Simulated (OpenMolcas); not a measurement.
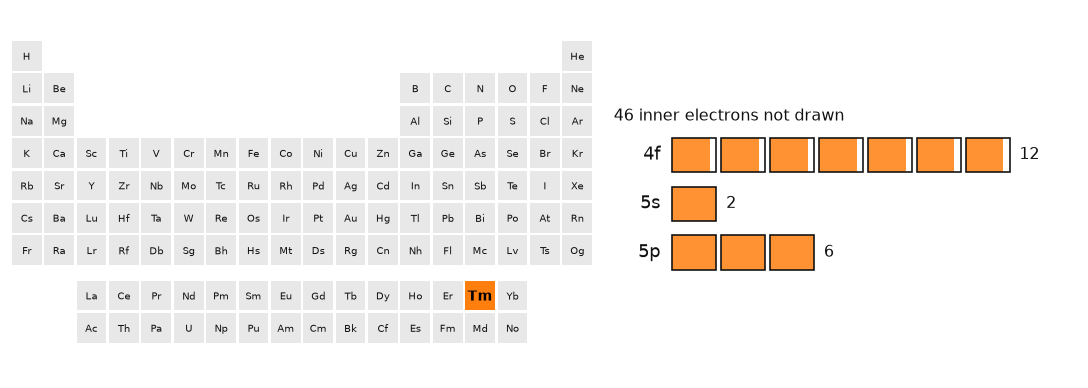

**Figure 1.** Left, the place of thulium in the periodic table; right, the outer shells of the leading configuration of the lowest level: a box for each of the 2l + 1 orbitals, shaded by the share of the shell that is filled, with the electron count at the right.

Multiconfigurational calculation: Tm³⁺ (part 1 of 2)

System: Tm³⁺, among 3 point charges of −1 e at 3.03 Å, trigonal planar (D3h), whose field is part of the energies.
Method: state-averaged CASSCF, active space 12 electrons in the shell 4f, basis ANO-RCC-VDZP, DKH2 scalar Hamiltonian, spin-orbit coupling by RASSI with atomic mean-field integrals (OpenMolcas).

### Summary

- outcome: converged
- energy of the lowest spin-free term: −13554.94666 hartree
- energy of the lowest spin-orbit level: −13554.97881 hartree
- largest spread among components of a term: 0.0 cm⁻¹
- hardware: 1 thread of Intel Xeon (Granite Rapids), 64 GiB of memory available, shared host
- wall time: 11 s

### Notes

Without dynamic correlation the splittings between terms come out too large, often by 20 to 50 %. Limits: point charges have no covalency.

### The input
```
&GATEWAY
Coord
1

Tm 0.0 0.0 0.0
Basis=ANO-RCC-VDZP
Group=NoSym
NoMove
AngMom=0.0 0.0 0.0
AMFI
XField
3 Angstrom 0
3.030000 0.000000 0.000000 -1.000000
-1.515000 2.624057 0.000000 -1.000000
-1.515000 -2.624057 0.000000 -1.000000
&SEWARD
&RASSCF
FileOrb=start.orb
Symmetry=1
Spin=3
nActEl=12 0 0
Inactive=27
Ras2=7
CIRoot=21 21 1
SDav=21
CIMx=300
Iter=120 100
PrWF=0.3
OrbListing=Nothing
MaxOrb=0
>>> COPY $Project.JobIph JOB001
&RASSCF
FileOrb=start.orb
Symmetry=1
Spin=1
nActEl=12 0 0
Inactive=27
Ras2=7
CIRoot=28 28 1
SDav=28
CIMx=300
Iter=120 100
PrWF=0.3
OrbListing=Nothing
MaxOrb=0
CIOnly
>>> COPY $Project.JobIph JOB002
&RASSI
NrOfJobIphs=2 21 27
1 2 3 4 5 6 7 8 9 10 11 12 13 14 15 16 17 18 19 20 21
1 2 3 4 5 6 7 8 9 10 11 12 13 14 15 16 17 18 19 20 21 22 23 24 25 26 27
IphNames
JOB001
JOB002
EJob
SpinOrbit
DIPRint=1.0
SOCoupling=1000.0
Subsets=2
Property=9
'ANGMOM' 1 'ANGMOM' 2 'ANGMOM' 3 'MLTPL  1' 1 'MLTPL  1' 2 'MLTPL  1' 3
'AMFI' 1 'AMFI' 2 'AMFI' 3
SOProperty=3
'ANGMOM' 1 'ANGMOM' 2 'ANGMOM' 3
```

The file start.orb holds starting orbitals from an earlier step. A driver script formed the levels outside the program, from RASSI's spin-orbit matrix and the active-space energies, averaged over the components of each term or state.

Launched with:
```bash
OMP_NUM_THREADS=1 MOLCAS_MEM=2252 MOLCAS_PROJECT=a pymolcas a.inp > a.log  # once for each step of the input, in one work folder
```

### The program's output (extracts)
```
--- SEWARD ---
Basis set label: TM.ANO-RCC...7S6P4D2F1G.

      Electronic valence basis set:
      ------------------
      Associated Effective Charge  69.000000 au
      Associated Actual Charge     69.000000 au
      Nuclear Model: Point charge

      Shell  nPrim  nBasis  Cartesian Spherical Contaminant
         s      25       7        X
         p      22       6        X
         d      15       4                 X
         f      11       2                 X
         g       4       1                 X
                  Relativistic Douglas-Kroll-Hess integrals:
                    - DKH order of Hamiltonian: 2
                    - DKH order of Properties : 0
                  Atomic mean-field integrals
--- RASSCF ---
Wave function specifications:
      -----------------------------

      Number of closed shell electrons          54
      Number of electrons in active shells      12
      Max number of holes in RAS1 space          0
      Max nr of electrons in RAS3 space          0
      Number of inactive orbitals               27
      Number of active orbitals                  7
      Number of secondary orbitals              34
      Spin quantum number                      1.0
      State symmetry                             1
Orbital specifications:
      -----------------------

      Symmetry species                           1
                                                 a
      Frozen orbitals                            0
      Inactive orbitals                         27
      Active orbitals                            7
      RAS1 orbitals                              0
      RAS2 orbitals                              7
      RAS3 orbitals                              0
      Secondary orbitals                        34
      Deleted orbitals                           0
      Number of basis functions                 68
      Number of CSFs                            21
      Number of root(s) required                21
      Iter CI   SX   CI       RASSCF       Energy    max ROT     max BLB   max BLB  Level Ln srch  Step   QN
          iter iter root      energy       change     param      element    value   shift minimum  type update
 Nr of preliminary CI iterations:   1
      Total energies have been shifted. Add               -13000.00 au
        1   1    7    0  -554.74180180    0.00E+00  -6.49E-02   34  59 1  4.32E-01*  0.03   0.00    SX    NO
        2   1    8    0  -554.76911725   -2.73E-02*  7.30E-02   31  56 1 -4.36E-01*  0.00   0.00    SX    NO
        3   1    7    0  -554.73498415    3.41E-02*  7.52E-02   34  59 1  5.03E-01*  0.02   0.00    SX    NO
        4   1    8    0  -554.73882527   -3.84E-03*  7.86E-02   31  56 1 -4.75E-01*  0.00   0.00    SX    NO
        5   1    7    0  -554.70510175    3.37E-02*  2.45E-02   31  56 1  5.47E-01*  0.04   0.48    LS   YES
        6   1    7    0  -554.87679337   -1.72E-01*  2.96E-02   31  56 1  2.16E-01*  0.00   1.66    SX   YES
        7   1    8    0  -554.88841355   -1.16E-02*  2.49E-02   31  56 1 -1.68E-01*  0.00   0.55    SX   YES
        8   1    7    0  -554.89223640   -3.82E-03*  2.26E-02   31  56 1  1.55E-01*  0.00   0.53    SX   YES
        9   1    8    0  -554.89521988   -2.98E-03*  2.10E-02   31  56 1 -1.38E-01*  0.00   0.52    SX   YES
       10   1    7    0  -554.89634692   -1.13E-03*  2.00E-02   31  56 1  1.34E-01*  0.00   0.51    SX   YES
       11   1    8    0  -554.89769046   -1.34E-03*  1.93E-02   31  56 1 -1.25E-01*  0.00   0.51    SX   YES
       12   1    7    0  -554.89808628   -3.96E-04*  1.87E-02   31  56 1  1.24E-01*  0.00   0.51    SX   YES
       13   1    7    0  -554.89885583   -7.70E-04*  1.83E-02   31  56 1 -1.18E-01*  0.00   0.51    SX   YES
       14   1    7    0  -554.89896216   -1.06E-04*  1.81E-02   31  56 1  1.19E-01*  0.00   0.50    SX   YES
       15   1    7    0  -554.89947406   -5.12E-04*  1.78E-02   31  56 1 -1.15E-01*  0.00   0.51    SX   YES
       16   1    7    0  -554.89944270    3.14E-05*  1.28E-02   31  56 1  1.16E-01*  0.00   0.50    SX   YES
       17   1    7    0  -554.90713597   -7.69E-03*  3.85E-03   31  56 1 -4.96E-02*  0.00   0.70    QN   YES
       18   1    5    0  -554.90889672   -1.76E-03*  2.97E-05   27  42 1  1.74E-04*  0.00   1.00    QN   YES
       19   1    4    0  -554.90889676   -3.57E-08*  4.61E-06   27  42 1  2.27E-05   0.00   1.15    QN   YES
       20   1    3    0  -554.90889676   -7.13E-10   1.26E-06   34  45 1  1.99E-06   0.00   1.03    QN   YES
      Convergence after 20 iterations
       21   1    3    0  -554.90889676   -1.46E-11   1.26E-06   34  45 1  7.90E-07   0.00   1.03    QN   YES
      Natural orbitals and occupation numbers for root  1
      sym 1:   1.501032   1.498969   2.000000   1.999999   1.999999   1.501032   1.498969
      Natural orbitals and occupation numbers for root  2
      sym 1:   1.501032   1.501032   1.999999   1.999999   2.000000   1.498969   1.498969
      Natural orbitals and occupation numbers for root  3
      sym 1:   1.504177   1.999974   1.495848   1.999974   1.504177   2.000000   1.495848
::    RASSCF root number  1 Total energy: -13554.94665611
::    RASSCF root number  2 Total energy: -13554.94665611
::    RASSCF root number  3 Total energy: -13554.94577175
::    RASSCF root number  4 Total energy: -13554.94577175
::    RASSCF root number  5 Total energy: -13554.94503451
::    RASSCF root number  6 Total energy: -13554.94501503
::    RASSCF root number  7 Total energy: -13554.94447202
::    RASSCF root number  8 Total energy: -13554.94447202
::    RASSCF root number  9 Total energy: -13554.94413525
::    RASSCF root number 10 Total energy: -13554.94413525
::    RASSCF root number 11 Total energy: -13554.94402234
::    RASSCF root number 12 Total energy: -13554.90937206
::    RASSCF root number 13 Total energy: -13554.90924737
::    RASSCF root number 14 Total energy: -13554.90924737
::    RASSCF root number 15 Total energy: -13554.90889015
::    RASSCF root number 16 Total energy: -13554.90889015
::    RASSCF root number 17 Total energy: -13554.90826719
::    RASSCF root number 18 Total energy: -13554.90825852
::    RASSCF root number 19 Total energy: -13554.77798665
::    RASSCF root number 20 Total energy: -13554.77526517
::    RASSCF root number 21 Total energy: -13554.77526517
--- RASSCF ---
Wave function specifications:
      -----------------------------

      Number of closed shell electrons          54
      Number of electrons in active shells      12
      Max number of holes in RAS1 space          0
      Max nr of electrons in RAS3 space          0
      Number of inactive orbitals               27
      Number of active orbitals                  7
      Number of secondary orbitals              34
      Spin quantum number                      0.0
      State symmetry                             1
Orbital specifications:
      -----------------------

      Symmetry species                           1
                                                 a
      Frozen orbitals                            0
      Inactive orbitals                         27
      Active orbitals                            7
      RAS1 orbitals                              0
      RAS2 orbitals                              7
      RAS3 orbitals                              0
      Secondary orbitals                        34
      Deleted orbitals                           0
      Number of basis functions                 68
      Number of CSFs                            28
      Number of root(s) required                28
      Iter CI   SX   CI       RASSCF       Energy    max ROT     max BLB   max BLB  Level Ln srch  Step   QN
          iter iter root      energy       change     param      element    value   shift minimum  type update
 Nr of preliminary CI iterations:   1
        1   1    0    0-13554.82389828    0.00E+00   0.00E+00   29  54 1 -7.86E-03*  0.00   0.00    SX    NO
      Natural orbitals and occupation numbers for root  1
      sym 1:   1.710994   1.548986   1.740817   2.000000   1.691097   1.549092   1.759014
      Natural orbitals and occupation numbers for root  2
      sym 1:   1.696330   1.549021   1.702507   2.000000   1.754351   1.549056   1.748735
      Natural orbitals and occupation numbers for root  3
      sym 1:   2.000000   1.910613   1.910613   1.178775   1.910613   1.910613   1.178775
::    RASSCF root number  1 Total energy: -13554.90418110
::    RASSCF root number  2 Total energy: -13554.90418110
::    RASSCF root number  3 Total energy: -13554.90410875
::    RASSCF root number  4 Total energy: -13554.90408623
::    RASSCF root number  5 Total energy: -13554.90395992
::    RASSCF root number  6 Total energy: -13554.90395992
::    RASSCF root number  7 Total energy: -13554.90382697
::    RASSCF root number  8 Total energy: -13554.90382697
::    RASSCF root number  9 Total energy: -13554.90377231
::    RASSCF root number 10 Total energy: -13554.81869071
::    RASSCF root number 11 Total energy: -13554.81805967
::    RASSCF root number 12 Total energy: -13554.81805967
::    RASSCF root number 13 Total energy: -13554.81649582
::    RASSCF root number 14 Total energy: -13554.81649582
::    RASSCF root number 15 Total energy: -13554.79359890
::    RASSCF root number 16 Total energy: -13554.79359889
::    RASSCF root number 17 Total energy: -13554.79199564
::    RASSCF root number 18 Total energy: -13554.79199564
::    RASSCF root number 19 Total energy: -13554.79073649
::    RASSCF root number 20 Total energy: -13554.79073649
::    RASSCF root number 21 Total energy: -13554.78978998
::    RASSCF root number 22 Total energy: -13554.78978553
::    RASSCF root number 23 Total energy: -13554.78912535
::    RASSCF root number 24 Total energy: -13554.78912535
::    RASSCF root number 25 Total energy: -13554.78873369
::    RASSCF root number 26 Total energy: -13554.78873369
::    RASSCF root number 27 Total energy: -13554.78860406
::    RASSCF root number 28 Total energy: -13554.56888712
```

(Continued in part 2.)
